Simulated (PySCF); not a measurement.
# PH3 (phosphine): PBE/6-31G

Aim: the vertical ionisation energy of PH3 (phosphine) at PBE/6-31G, from 2 runs. Input form: a Python script.

The results are computed with PySCF 2.14.0.

5 further runs of the same task are left out: 5 set aside as unsound or not needed.

**What was measured.**

From NIST CCCBDB, for the gas: dipole moment 0.58 D.

The results are compared with them further down.

### 1 The molecule

The species is PH3 (4 atoms), meant as a singlet with charge 0. SMILES: `P`. Geometry: relaxed at PBE0-D4/def2-TZVP.

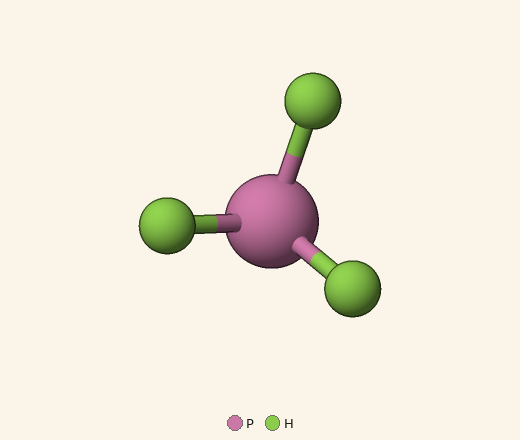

The structure, seen from a chosen angle (phosphorus pink, hydrogen green).

### 2 The energy at PBE/6-31G

Input file calc.py:

```python
from pyscf import gto, dft

mol = gto.M(
    atom='P 0.346000 -0.326500 -0.332800; H 0.630900 -0.034000 1.027000; H -1.005500 -0.663000 -0.057200; H 0.028700 1.023500 -0.636900',
    verbose=4,
    basis='6-31g',
    spin=0,
    max_memory=1860,
)

myscf = dft.RKS(mol, xc='pbe')
myscf.grids.level = 5
myscf.conv_tol = 1e-10
myscf.kernel()
if not myscf.converged:
    myscf = myscf.newton().run(myscf.mo_coeff, myscf.mo_occ)

e_final = myscf.e_tot
print(f'total energy: {e_final:.8f} hartree')
```

The run is started by

```bash
$ OMP_NUM_THREADS=1 python calc.py
```

Log:

```text
PySCF version 2.14.0

[INPUT] num. atoms = 4
[INPUT] num. electrons = 18
[INPUT] charge = 0
[INPUT] spin (= nelec alpha-beta = 2S) = 0
[INPUT] symmetry False subgroup None
[INPUT] Mole.unit = angstrom
[INPUT] Symbol           X                Y                Z      unit          X                Y                Z       unit  Magmom
[INPUT]  1 P      0.346000000000  -0.326500000000  -0.332800000000 AA    0.653845239100  -0.616995579670  -0.628900854255 Bohr   0.0
[INPUT]  2 H      0.630900000000  -0.034000000000   1.027000000000 AA    1.192228211988  -0.064250688235   1.940748729928 Bohr   0.0
[INPUT]  3 H     -1.005500000000  -0.663000000000  -0.057200000000 AA   -1.900119618250  -1.252888420587  -0.108092334325 Bohr   0.0
[INPUT]  4 H      0.028700000000   1.023500000000  -0.636900000000 AA    0.054235139775   1.934134688492  -1.203566568735 Bohr   0.0

nuclear repulsion = 17.5426218499292
number of shells = 13
number of NR pGTOs = 58
number of NR cGTOs = 19
basis = 6-31g
ecp = {}

******** <class 'pyscf.dft.rks.RKS'> ********
method = RKS
initial guess = minao
damping factor = 0
level_shift factor = 0
DIIS = <class 'pyscf.scf.diis.CDIIS'>
diis_start_cycle = 1
diis_space = 8
diis_damp = 0
SCF conv_tol = 1e-10
SCF conv_tol_grad = None
SCF max_cycles = 50
direct_scf = True
direct_scf_tol = 1e-13
XC library pyscf.dft.libxc version 7.0.0
    S. Lehtola, C. Steigemann, M. J.T. Oliveira, and M. A.L. Marques.,  SoftwareX 7, 1–5 (2018)
XC functionals = pbe
    J. P. Perdew, K. Burke, and M. Ernzerhof.,  Phys. Rev. Lett. 77, 3865 (1996)
    J. P. Perdew, K. Burke, and M. Ernzerhof.,  Phys. Rev. Lett. 78, 1396 (1997)
    J. P. Perdew, K. Burke, and M. Ernzerhof.,  Phys. Rev. Lett. 77, 3865 (1996)
    J. P. Perdew, K. Burke, and M. Ernzerhof.,  Phys. Rev. Lett. 78, 1396 (1997)
radial grids:
    Treutler-Ahlrichs [JCP 102, 346 (1995); DOI:10.1063/1.469408] (M4) radial grids

becke partition: Becke, JCP 88, 2547 (1988); DOI:10.1063/1.454033
pruning grids: <function nwchem_prune>
grids dens level: 5
symmetrized grids: False
atomic radii adjust function: <function treutler_atomic_radii_adjust>
small_rho_cutoff = 0
Set gradient conv threshold to 1e-05
Initial guess from minao.
tot grids = 114208
init E= -342.794706504711
  HOMO = -0.286489157105881  LUMO = -0.0066828773060984  gap/eV = 7.61392
cycle= 1 E= -342.906006300232  delta_E= -0.111  |g|= 0.115  |ddm|= 1.56
  HOMO = -0.203135262598376  LUMO = 0.0307572156698773  gap/eV = 6.36454
cycle= 2 E= -342.903864091546  delta_E= 0.00214  |g|= 0.146  |ddm|= 0.461
  HOMO = -0.231202296191042  LUMO = 0.0181055578613185  gap/eV = 6.78401
cycle= 3 E= -342.912684290086  delta_E= -0.00882  |g|= 0.00369  |ddm|= 0.226
  HOMO = -0.233301387929202  LUMO = 0.0170347385474683  gap/eV = 6.81199
cycle= 4 E= -342.912691067541  delta_E= -6.78e-06  |g|= 0.000163  |ddm|= 0.00905
  HOMO = -0.233332408904604  LUMO = 0.0170140615065944  gap/eV = 6.81227
cycle= 5 E= -342.912691078388  delta_E= -1.08e-08  |g|= 2.14e-05  |ddm|= 0.000338
  HOMO = -0.233330903723579  LUMO = 0.0170182665151257  gap/eV = 6.81235
cycle= 6 E= -342.912691078633  delta_E= -2.44e-10  |g|= 2.71e-06  |ddm|= 5.42e-05
  HOMO = -0.233331549431731  LUMO = 0.0170175498469312  gap/eV = 6.81235
cycle= 7 E= -342.912691078637  delta_E= -4.43e-12  |g|= 4.59e-07  |ddm|= 7.01e-06
  HOMO = -0.23333155979093  LUMO = 0.0170174996840188  gap/eV = 6.81234
Extra cycle  E= -342.912691078636  delta_E= 1.19e-12  |g|= 4.1e-07  |ddm|= 2.23e-06
converged SCF energy = -342.912691078636
total energy: -342.91269108 hartree
```

Wall time 2.7 s (1 thread of Arm Neoverse N1, shared host); peak memory 0.18 GiB.

### 3 The doublet cation, same level

Input file job.py:

```python
from pyscf import gto, dft

mol = gto.Mole()
mol.atom = [
    ('P', (0.346000, -0.326500, -0.332800)),
    ('H', (0.630900, -0.034000, 1.027000)),
    ('H', (-1.005500, -0.663000, -0.057200)),
    ('H', (0.028700, 1.023500, -0.636900)),
]
mol.verbose = 3
mol.max_memory = 1860
mol.charge = 1
mol.basis = '6-31g'
mol.spin = 1
mol.build()

mf = dft.UKS(mol)
mf.xc = 'pbe'
mf.grids.level = 5
mf.conv_tol = 1e-10
mf.kernel()
if not mf.converged:
    mf = mf.newton().run(mf.mo_coeff, mf.mo_occ)

energy = mf.e_tot
print('E(%s) = %.9f' % ('PBE', energy))
```

The run is started by

```bash
$ OMP_NUM_THREADS=1 python job.py
```

Log:

```text
WARN: HOMO -0.286489157105882 >= LUMO -0.286489157105881

converged SCF energy = -342.531798193365  <S^2> = 0.75135985  2S+1 = 2.0013594
E(PBE) = -342.531798193
```

It took 4.2 s on 1 thread of Arm Neoverse N1, shared host; peak memory 0.19 GiB.

### 4 What came out

Level: PBE/6-31G.

| quantity | value |
| --- | --- |
| singlet PH3: total energy | -342.91269 Eh |
| singlet PH3: dipole moment | 1.54 D |
| singlet PH3: HOMO energy | -6.35 eV |
| singlet PH3: LUMO energy | 0.46 eV |
| singlet PH3: HOMO–LUMO gap | 6.81 eV |
| doublet cation: total energy | -342.53180 Eh |
| doublet cation: HOMO energy (highest over α and β) | -16.31 eV |
| doublet cation: LUMO energy (lowest over α and β) | -14.21 eV |
| doublet cation: ⟨S²⟩ | 0.751 |
| vertical ionisation energy (to the doublet cation) | 10.365 eV |

**Reading.** The vertical ionisation energy comes to 10.36 eV (239 kcal/mol). −ε(HOMO) before ionisation, 6.35 eV, is 4.02 eV below this ionisation energy. At PBE/6-31G: Experiment gives 0.58 D for the dipole moment (NIST CCCBDB), so the computed value is 0.96 D (166 %) too high.
